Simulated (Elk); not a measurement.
**Rb3Sr: what the settings do to the optical spectrum**

Aim: to see which settings the spectrum of Rb3Sr depends on, and what each costs.

Program: Elk 11.2.3 (patched build). Level of theory: DFT, PBEsol, all-electron APW+lo, Dirac cores, scalar-relativistic bands, independent-particle optical response without local fields. Results are calculated unless marked as measured.

## (1) Starting point

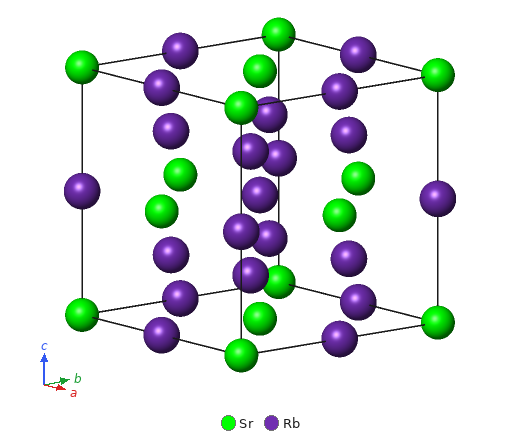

The cell as given, from a free direction (strontium green, rubidium purple). This picture shows the conventional cell, with its axes. Some periodic images of atoms are drawn too.

## (2) Ground state

The self-consistent density comes first; it also tells whether there is a gap, which decides the occupations and the need for a Drude term.

This step: DFT, PBEsol, all-electron APW+lo, Dirac cores, scalar-relativistic bands, ground state (Elk 11.2.3 (patched build)).

elk.in reads:

```
tasks
  0
  120

xctype
  22

nempty
  10

lorbcnd
  .true.

rgkmax
  7.0

swidth
  0.0018375

maxscl
  100

epsengy
  1e-05

sppath
  './'

avec
  0.0000000000 10.2806543591 10.2806543591
  10.2806543591 0.0000000000 10.2806543591
  10.2806543591 10.2806543591 0.0000000000

atoms
  2
  'Sr.in'
  1
  0.0000000000 0.0000000000 0.0000000000   0.000 0.000 0.000
  'Rb.in'
  3
  0.5000000000 0.5000000000 0.5000000000   0.000 0.000 0.000
  0.7500000000 0.7500000000 0.7500000000   0.000 0.000 0.000
  0.2500000000 0.2500000000 0.2500000000   0.000 0.000 0.000

ngridk
  4 4 4

vkloff
  0.0500 0.1500 0.2500
```

Command:

```bash
$ OMP_NUM_THREADS=2 elk
```

Numbers of over 12 decimals in the logs are rounded to 6 here.

The log of the run:

```text
┌─────────────────────────┐
│ Elk code version 11.2.3 │
└─────────────────────────┘

All units are atomic (Hartree, Bohr, etc.)

┌─────────────────────────────────────────────────┐
│ Ground-state run starting from atomic densities │
└─────────────────────────────────────────────────┘

Lattice vectors :
   0.000000000       10.28065436       10.28065436
   10.28065436       0.000000000       10.28065436
   10.28065436       10.28065436       0.000000000

Reciprocal lattice vectors :
 -0.3055829468      0.3055829468      0.3055829468
[...]
valence                     :    37.00000000
 interstitial                :    7.061829855
 muffin-tins (core leakage)
  species : 1 (Sr)
[...]
species : 2 (Rb)
[...]
atom 2                    :    35.37253749     (  0.9265642614E-04)
   atom 3                    :    35.37253749     (  0.9265642614E-04)
 total in muffin-tins        :    141.9381701
 total calculated charge     :    148.9996903
 total charge                :    149.0000000
 error                       :   0.3097092649E-03

┌──────────────────────────────┐
│ Self-consistent loop stopped │
└──────────────────────────────┘

Wrote STATE.OUT
[key lines of the parts left out:]
total energy                :     -12116.808598114
```

It took 4.8 min on 2 threads of Arm Neoverse V2, shared host; peak memory 0.27 GiB; 8.2 min of CPU time.

Numbers from this step:

```
total energy           : -12117 Ha
Fermi energy           : 1.332 eV
DOS at the Fermi level : 4.544 states/eV/cell
```

There are states at the Fermi level within the smearing, so the occupations stay smeared and the carriers get a Drude term.

## (3) Independent particles

With the density converged, the vertical transitions are summed over the zone.

This step: DFT, PBEsol, all-electron APW+lo, Dirac cores, scalar-relativistic bands, independent-particle optical response without local fields (Elk 11.2.3 (patched build)).

elk.in, as its differences from that of step 2:

```diff
@@ -1,4 +1,9 @@
 tasks
-  0
-  120
+  121
+
+optcomp
+  1 1
+
+intraband
+  .true.
 
@@ -17,9 +22,7 @@
 swidth
-  0.0018375
+  0.0055124
 
-maxscl
-  100
-
-epsengy
-  1e-05
+wplot
+  400 100 0
+  0.0 0.73499
```

Command:

```bash
$ OMP_NUM_THREADS=2 elk
```

The log of the run:

```text
┌─────────────────────────────────┐
│ Elk code version 11.2.3 started │
└─────────────────────────────────┘

Info(readinput): the functional depends on the density's gradient
 muffin-tin radial points multiplied by    2.00000
 (not where nrmtscf is given)

┌────────────────────┐
│ Current task : 121 │
└────────────────────┘

Info(dielectric):
 dielectric tensor written to EPSILON_ij.OUT
 optical conductivity written to SIGMA_ij.OUT
 plasma frequency written to PLASMA_ij.OUT
 for components
  i = 1, j = 1

┌──────────────────┐
│ Elk code stopped │
└──────────────────┘
```

It took 2.2 s on 2 threads; peak memory 0.11 GiB.

Numbers from this step:

```
centre of weight of the strongest loss peak in the window : 3.908 eV
Drude plasma energy, first axis                           : 3.040 eV
```

Sum at mesh points, not converged in k. Im ε, E ∥ x against photon energy; read off at these points:

| photon energy (eV) | Im ε, E ∥ x |
| --- | --- |
| 0.5 | 23.5 |
| 1.0 | 6.30 |
| 1.5 | 3.63 |
| 2.0 | 1.94 |
| 2.5 | 1.14 |
| 3.0 | 0.718 |
| 3.5 | 0.523 |
| 4.0 | 0.447 |
| 4.5 | 0.323 |
| 5.0 | 0.310 |
| 5.5 | 0.257 |
| 6.0 | 0.232 |
| 6.5 | 0.295 |
| 7.0 | 0.166 |
| 7.5 | 0.114 |
| 8.0 | 0.0789 |
| 8.5 | 0.0590 |
| 9.0 | 0.0429 |
| 9.5 | 0.0344 |

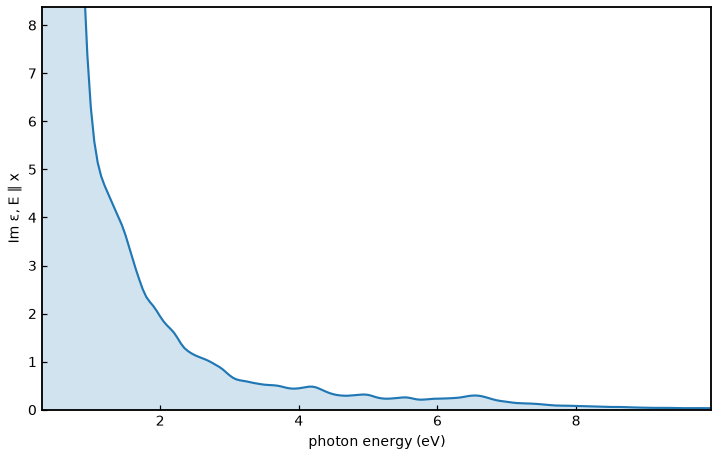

Im ε, E ∥ x, plotted against photon energy.

## (4) RPA with local fields

The induced potential is part of this response.

This step: DFT, PBEsol, all-electron APW+lo, Dirac cores, scalar-relativistic bands, RPA, optical limit (Elk 11.2.3 (patched build)).

elk.in, as its differences from that of step 3:

```diff
@@ -1,3 +1,9 @@
 tasks
-  121
+  320
+
+fxctype
+  1
+
+gmaxrf
+  1.5
```

Command:

```bash
$ OMP_NUM_THREADS=2 elk
```

The log of the run:

```text

```

Elapsed: 11 min, on 2 threads; peak memory 0.23 GiB.

The run was cut off at its time limit.

## (5) Broadening, 0.05 eV

In Elk the same width broadens the lines, damps the carriers and smears the Fermi surface, so the Drude weight can move with it.

This step: DFT, PBEsol, all-electron APW+lo, Dirac cores, scalar-relativistic bands, independent-particle optical response without local fields (Elk 11.2.3 (patched build)).

elk.in, as its differences from that of step 4:

```diff
@@ -1,9 +1,3 @@
 tasks
-  320
-
-fxctype
-  1
-
-gmaxrf
-  1.5
+  121
 
@@ -28,3 +22,3 @@
 swidth
-  0.0055124
+  0.0018375
```

Command:

```bash
$ OMP_NUM_THREADS=2 elk
```

The log of the run:

```text
┌─────────────────────────────────┐
│ Elk code version 11.2.3 started │
└─────────────────────────────────┘

Info(readinput): the functional depends on the density's gradient
 muffin-tin radial points multiplied by    2.00000
 (not where nrmtscf is given)

┌────────────────────┐
│ Current task : 121 │
└────────────────────┘

Info(dielectric):
 dielectric tensor written to EPSILON_ij.OUT
 optical conductivity written to SIGMA_ij.OUT
 plasma frequency written to PLASMA_ij.OUT
 for components
  i = 1, j = 1

┌──────────────────┐
│ Elk code stopped │
└──────────────────┘
```

It took 1.3 s on 2 threads; peak memory 0.11 GiB; 2.3 s of CPU time.

This step gave:

```
centre of weight of the strongest loss peak in the window : 3.953 eV
Drude plasma energy, first axis                           : 3.098 eV
```

The Im ε has structure finer than the step of the table below, so its rows give means over 1 eV, whole bins alone (the curve runs from 0.300 to 9.95 eV). Peaks (eV: height): broadening, 0.05 eV 0.5: 28.2, 0.8: 19.6.

The runs together. Table of Im ε by photon energy; means over each step:

| photon energy (eV) | base run | broadening, 0.05 eV |
| --- | --- | --- |
| 1 | 9.38 | 8.47 |
| 2 | 2.06 | 1.86 |
| 3 | 0.777 | 0.692 |
| 4 | 0.455 | 0.427 |
| 5 | 0.278 | 0.248 |
| 6 | 0.241 | 0.232 |
| 7 | 0.186 | 0.185 |
| 8 | 0.0795 | 0.0667 |
| 9 | 0.0460 | 0.0370 |

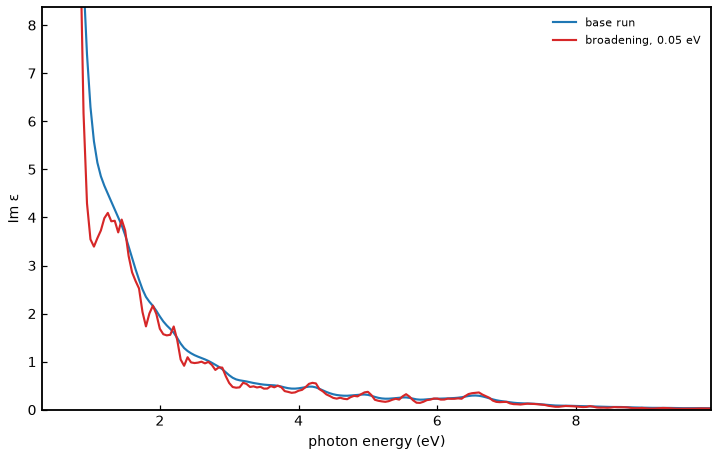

Im ε against photon energy.

The Drude plasma energy along the first axis goes from 3.04 to 3.10 eV and the centre of weight of the strongest loss peak goes from 3.91 to 3.95 eV, at about the same cost with the bands' step included (this step alone took 1.3 s, against 2.2 s).

## (6) Ground state for the next step

The same ground state, with the settings of the next step.

This step: DFT, PBEsol, all-electron APW+lo, Dirac cores, scalar-relativistic bands, ground state (Elk 11.2.3 (patched build)).

elk.in, as its differences from that of step 5:

```diff
@@ -1,9 +1,4 @@
 tasks
-  121
-
-optcomp
-  1 1
-
-intraband
-  .true.
+  1
+  120
 
@@ -13,3 +8,3 @@
 nempty
-  10
+  1
 
@@ -24,5 +19,7 @@
 
-wplot
-  400 100 0
-  0.0 0.73499
+maxscl
+  100
+
+epsengy
+  1e-05
```

Command:

```bash
$ OMP_NUM_THREADS=2 elk
```

The log of the run:

```text
20072211975
 exchange                    :     -391.69540553237
 correlation                 :     -8.359982
 electron entropic           :    -0.13367878712098E-02
 total energy                :     -12116.808598042

Density of states at Fermi energy :    123.6400340
 (states/Hartree/unit cell)

Estimated indirect band gap :   0.1552653141E-03
 from k-point 18 to k-point 48
Estimated direct band gap   :   0.4960598127E-02
 at k-point 41

Charges :
 core                        :    112.0000000
[...]
valence                     :    37.00000000
 interstitial                :    7.061829861
 muffin-tins (core leakage)
  species : 1 (Sr)
[...]
species : 2 (Rb)
[...]
atom 2                    :    35.37253749     (  0.9265643025E-04)
   atom 3                    :    35.37253749     (  0.9265643025E-04)
 total in muffin-tins        :    141.9381701
 total calculated charge     :    148.9996903
 total charge                :    149.0000000
 error                       :   0.3097092634E-03

┌──────────────────────────────┐
│ Self-consistent loop stopped │
└──────────────────────────────┘

Wrote STATE.OUT
```

Run time: 51 s. Hardware: 2 threads; peak memory 0.24 GiB; 92 s of CPU time.

## (7) A changed input

In this try the input is made faulty on purpose, to show what that does.

This step: DFT, PBEsol, all-electron APW+lo, Dirac cores, scalar-relativistic bands, independent-particle optical response without local fields (Elk 11.2.3 (patched build)).

elk.in, as its differences from that of step 6:

```diff
@@ -1,4 +1,9 @@
 tasks
-  1
-  120
+  121
+
+optcomp
+  1 1
+
+intraband
+  .true.
 
@@ -17,9 +22,7 @@
 swidth
-  0.0018375
+  0.0055124
 
-maxscl
-  100
-
-epsengy
-  1e-05
+wplot
+  400 100 0
+  0.0 0.73499
```

Command:

```bash
$ OMP_NUM_THREADS=2 elk
```

The log of the run:

```text
┌─────────────────────────────────┐
│ Elk code version 11.2.3 started │
└─────────────────────────────────┘

Info(readinput): the functional depends on the density's gradient
 muffin-tin radial points multiplied by    2.00000
 (not where nrmtscf is given)

┌────────────────────┐
│ Current task : 121 │
└────────────────────┘

Info(dielectric):
 dielectric tensor written to EPSILON_ij.OUT
 optical conductivity written to SIGMA_ij.OUT
 plasma frequency written to PLASMA_ij.OUT
 for components
  i = 1, j = 1

┌──────────────────┐
│ Elk code stopped │
└──────────────────┘
```

It took 0.98 s on 2 threads; peak memory 0.11 GiB; 1.8 s of CPU time.

The run finished. A setting was moved off its sound value on purpose, so it serves as a test and not as the result.

The fault put into the input: too few empty states.

The base run's input doesn't have this fault.

The Drude plasma energy along the first axis stays at 3.04 eV and the centre of weight of the strongest loss peak goes from 3.91 to 4.08 eV, in 18 % of the base run's time with the bands' step included (this step alone took 0.98 s, against 2.2 s). Some of the saving comes from restarting its ground state from the converged density.

The runs together. The Im ε by photon energy; read off at these points:

| photon energy (eV) | sound run | this run |
| --- | --- | --- |
| 1 | 6.30 | 6.16 |
| 2 | 1.94 | 1.43 |
| 3 | 0.718 | 0.262 |
| 4 | 0.447 | 0.0661 |
| 5 | 0.310 | 0.0313 |
| 6 | 0.232 | 0.0178 |
| 7 | 0.166 | 0.0113 |
| 8 | 0.0789 | 0.00791 |
| 9 | 0.0429 | 0.00617 |

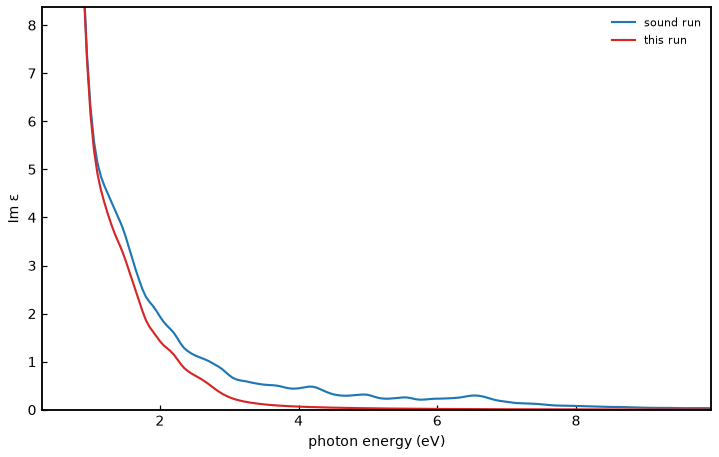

Im ε, plotted against photon energy.

## (8) Summary of results

```
Drude plasma energy, first axis                                       : 3.04 eV
centre of weight of the strongest loss peak in the window, first axis : 3.91 eV
```

In words: The Drude plasma energy along the first axis moves in “broadening, 0.05 eV” (+2 %). Along x the bare Drude plasma energy is 3.0 eV; Re ε first rises through zero at 3.68 eV, higher, since interband strength adds to the carriers'. The carriers' damping of 0.15 eV is typed, not computed; at 0.8 eV the carriers give 20 % of Im ε along the first axis; the rest comes from the sum over bands, which at low energy also holds close bands and the noise of the mesh. The curves end at 10 eV, about where the summed bands run out. In the base run the sum runs over mesh points 0.25 Å⁻¹ apart with no interpolation, so peaks are partly noise of the mesh, and the Drude plasma energy, a sum over the Fermi surface, isn't converged. Besides steps told in other documents, this task had 1 step that ran out of time; those not told in a step above aren't shown.

[Machine, clock and banner lines and Python warnings are left out of the logs.]

[Logs are printed without paths, hosts, clocks, repeated set-up lines and the standing remarks that a program may print on its own settings, such as how far it seeks lower states.]

[Hosts, paths, dates, database ids (printed as entryN), source tags and the programs' standing remarks are cut or masked in the printed files.]
